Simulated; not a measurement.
# C2H2BrI: reading failed and doubtful runs

Aim: try 3 inputs for C2H2BrI as typed, read how each ends, and find what has to change.

Method: the settings change from run to run; program: unnamed code, Gaussian basis.

### Step 1. The relaxed structure

An earlier PBE0-D4 in a triple-zeta def2 set relaxation fixed the geometry. I takes a core potential in def2 sets; no spin-orbit term is included.

SMILES `Br/C=C/I`, 6 atoms, charge 0, spin multiplicity 1.

Atoms are counted from 1 here; the program's logs count them from 0.

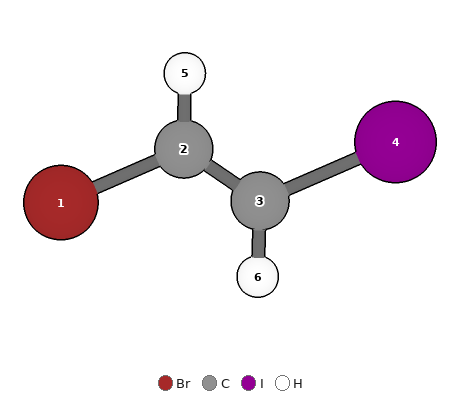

The structure; bromine red, carbon grey, iodine purple, hydrogen white; atoms are numbered from 1 in the order of the file.

### Step 2. Attempt 1

in.yaml reads:

```yaml
crystal:
  periodic: [false, false, false]
  atoms:
    - {symbol: Br, position_ang: [-0.965690, 1.605092, -1.364287]}
    - {symbol: C, position_ang: [0.160012, 0.325325, -0.572160]}
    - {symbol: C, position_ang: [-0.182495, -0.306920, 0.533390]}
    - {symbol: I, position_ang: [1.057878, -1.718230, 1.407737]}
    - {symbol: H, position_ang: [1.087099, 0.171940, -1.106715]}
    - {symbol: H, position_ang: [-0.665690, 1.655092, -1.314287]}
basis:
  gaussian: {orbitals: def2-TZVPP, fitting: {mean_field: def2-universal-jkfit}}
hamiltonian: {xc: {name: B3LYP5}}
accuracy: high
output: {forces: true}
```

Command:

```sh
$ dft run in.yaml --threads 4 --pin off --events-out ev --progress --plain --max-ram 10444MiB
```

What it wrote:

```text
Functional definition: B3LYP5
  name "B3LYP5"
  cite "Stephens, Devlin, Chabalowski & Frisch, J. Phys. Chem. 98, 11623 (1994) doi:10.1021/j100096a001"
  cite "Becke, Phys. Rev. A 38, 3098 (1988) doi:10.1103/PhysRevA.38.3098"
  cite "Lee, Yang & Parr, Phys. Rev. B 37, 785 (1988) doi:10.1103/PhysRevB.37.785"
  cite "Vosko, Wilk & Nusair, Can. J. Phys. 58, 1200 (1980) doi:10.1139/p80-159"
  parameter a0 = 0.2
  parameter ax = 0.72
  parameter ac = 0.81
  exchange = (1 - a0 - ax)*slater_x + ax*b88_x + a0*exact_x
  correlation = (1 - ac)*vwn5_c + ac*lyp_c
670 factors; integrals over basis functions are off by at most 9.1e-1 eV
mean field evaluation 1: about -79945.0541 eV, gradient 7.0e1 eV
mean field evaluation 2: about -79894.7832 eV, gradient 1.3e2 eV
mean field evaluation 4: about -79954.1824 eV, gradient 2.2e1 eV
mean field evaluation 8: about -79955.2450 eV, gradient 8.2e-2 eV
mean field evaluation 16: about -79955.0503 eV, gradient 2.6e-4 eV
mean field -79955.05030307 eV, -2938.2939031584 hartree, gradient 4.0e-8 eV, S^2 0.000000; 0 other end points of the search recorded, 0 dependent functions left out
the calculation of the forces begins
reference -79955.05033648 eV, -2938.2939043861 hartree; 37, 37 occupied and 151, 151 virtual orbitals, 670 factors
Total energy: -79955.05033648 eV, -2938.2939043861 hartree
Atom 0 at    -0.965690     1.605092    -1.364287 Å, force -2093.971508  -347.145635  -349.959274 eV/Å
Atom 1 at     0.160012     0.325325    -0.572160 Å, force     3.401295    -6.117420     4.840282 eV/Å
Atom 2 at    -0.182495    -0.306920     0.533390 Å, force    -0.668628     1.690525    -1.741522 eV/Å
Atom 3 at     1.057878    -1.718230     1.407737 Å, force     0.152562     0.008180    -0.071278 eV/Å
Atom 4 at     1.087099     0.171940    -1.106715 Å, force    -0.421975     0.955756    -0.972747 eV/Å
Atom 5 at    -0.665690     1.655092    -1.314287 Å, force  2091.508254   350.608593   347.904539 eV/Å
Dipole moment:    -0.105930     0.706446    -0.802015 e Å
```

Wall time 3.4 s (4 threads of Intel Xeon at 2.60GHz, shared host); peak memory 0.4 GiB.

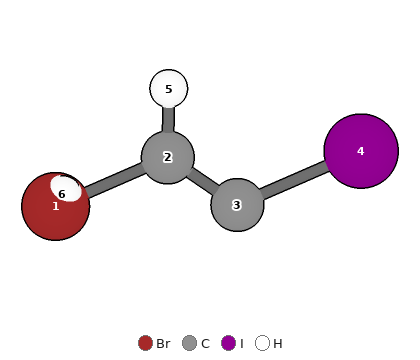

The geometry of this input.

What is wrong: It ended without an error, which proves nothing about the input. One atom was put on top of another. The shortest distance is 0.31 Å (Br1–H6), against 1.08 Å in the relaxed molecule. Its energy is no property of the relaxed molecule. Fix: restore the atom's position.

### Step 3. Attempt 2

in.yaml reads:

```yaml
crystal:
  periodic: [false, false, false]
  atoms:
    - {symbol: Br, position_ang: [-0.927062, 1.540888, -1.309715]}
    - {symbol: C, position_ang: [0.153611, 0.312312, -0.549274]}
    - {symbol: C, position_ang: [-0.175195, -0.294643, 0.512054]}
    - {symbol: I, position_ang: [1.015563, -1.649500, 1.351427]}
    - {symbol: H, position_ang: [1.043615, 0.165062, -1.062446]}
    - {symbol: H, position_ang: [-1.070020, -0.135558, 1.013602]}
basis:
  gaussian: {orbitals: def2-TZVPD}
total_charge: 1
magnetization: {spin_polarized: true, initial_magnetization: 2}
hamiltonian: {xc: {name: r2SCAN0}, dispersion: d3bj}
accuracy: high
scf: {lower_state_search: light}
output: {forces: true}
```

The command is unchanged.

What it wrote:

```text
Error: a molecule whose nuclei and cores have a total charge of 74 cannot have a net charge of 1 together with 2 unpaired electrons
```

It took 0.05 s on 4 threads of Intel Xeon at 2.60GHz, shared host.

Diagnosis: The program refused the input. The number of unpaired electrons doesn't fit the electron count. Its coordinates are also moved off the relaxed structure. Cure: make charge and initial_magnetization agree: an even electron count takes an even number of unpaired electrons.

### Step 4. Attempt 3

in.yaml reads:

```yaml
crystal:
  periodic: [false, false, false]
  atoms:
    - {symbol: Br, position_ang: [-2.124517, 3.531202, -3.001431]}
    - {symbol: C, position_ang: [0.352025, 0.715714, -1.258752]}
    - {symbol: C, position_ang: [-0.401488, -0.675224, 1.173458]}
    - {symbol: I, position_ang: [2.327332, -3.780105, 3.097021]}
    - {symbol: H, position_ang: [2.391618, 0.378268, -2.434773]}
    - {symbol: H, position_ang: [-2.452129, -0.310654, 2.322839]}
basis:
  gaussian: {orbitals: def2-TZVP}
hamiltonian: {xc: {name: revPBE}, dispersion: d3bj}
output: {forces: true}
```

The command is unchanged.

What it wrote:

```text
Functional definition: revPBE
  name "revPBE"
  cite "Zhang & Yang, Phys. Rev. Lett. 80, 890 (1998) doi:10.1103/PhysRevLett.80.890"
  cite "Perdew, Burke & Ernzerhof, Phys. Rev. Lett. 77, 3865 (1996) doi:10.1103/PhysRevLett.77.3865"
  parameter kappa = 1.245
  parameter beta = 0.06672455060314922
  exchange = pbe_x(kappa = kappa, mu = beta*pi^2/3)
  correlation = pbe_c(beta = beta)
1191 factors; their error is unknown
mean field evaluation 1: about -80213.0309 eV, gradient 4.1e1 eV
mean field evaluation 2: about -79686.3436 eV, gradient 2.6e2 eV
mean field evaluation 4: about -79735.6486 eV, gradient 2.3e2 eV
mean field evaluation 8: about -80227.4086 eV, gradient 2.4e0 eV
mean field evaluation 16: about -80227.4041 eV, gradient 9.4e-6 eV
mean field evaluation 32: about -80211.3969 eV, gradient 4.4e1 eV
mean field evaluation 64: about -80227.3861 eV, gradient 3.7e-1 eV
mean field evaluation 96: about -80227.3179 eV, gradient 2.6e0 eV
mean field evaluation 128: about -80227.3249 eV, gradient 1.2e0 eV
mean field evaluation 160: about -80227.0277 eV, gradient 3.4e0 eV
mean field evaluation 192: about -80227.3515 eV, gradient 4.6e-2 eV
mean field -80227.40405840 eV, -2948.3027190588 hartree, gradient 2.6e-6 eV, S^2 0.000000; 8 other end points of the search recorded, 0 dependent functions left out
the calculation of the forces begins
reference -80227.40412748 eV, -2948.3027215972 hartree; 37, 37 occupied and 135, 135 virtual orbitals, 1191 factors
Total energy: -80227.54921943 eV, -2948.3080536282 hartree
Atom 0 at    -2.124517     3.531202    -3.001431 Å, force     0.238656    -0.262640     0.156499 eV/Å
Atom 1 at     0.352025     0.715714    -1.258752 Å, force     1.043774    -0.528326    -0.133025 eV/Å
Atom 2 at    -0.401488    -0.675224     1.173458 Å, force    -1.137924     0.627360     0.077591 eV/Å
Atom 3 at     2.327332    -3.780105     3.097021 Å, force    -0.170113     0.185731    -0.109599 eV/Å
Atom 4 at     2.391618     0.378268    -2.434773 Å, force    -1.738537     0.245447     1.058048 eV/Å
Atom 5 at    -2.452129    -0.310654     2.322839 Å, force     1.764144    -0.267572    -1.049514 eV/Å
Dipole moment:     0.197761    -0.313585     0.256154 e Å
```

Run time: 11 s. Hardware: 4 threads of Intel Xeon at 2.60GHz, shared host; peak memory 0.33 GiB.

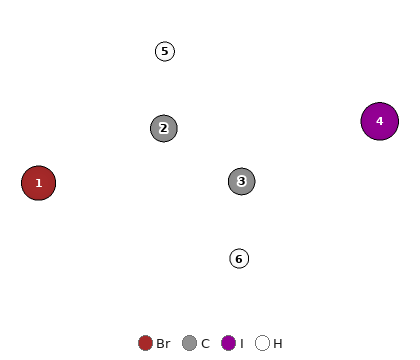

The geometry of this input.

What is wrong: The run converged, but a converged run isn't a right one. The geometry is stretched to more than twice its size. The shortest distance is 2.38 Å (C2–H5), against 1.08 Å in the relaxed molecule. Its energy is no property of the relaxed molecule. To mend it, use the relaxed coordinates.

### Step 5. Summary

```csv
attempt,level,ended,cause,time
1,B3LYP5/def2-TZVPP,converged,one atom was put on top of another,3.4 s
2,r2SCAN0/def2-TZVPD,refused,the number of unpaired electrons doesn't fit the electron count,0.05 s
3,revPBE/def2-TZVP,converged,the geometry is stretched to more than twice its size,11 s
```

2 converged, 1 refused. A refusal costs next to no computing time. The dangerous case is the input that converges on a wrong geometry, charge, spin, basis or grid: often only a look at the input shows it.
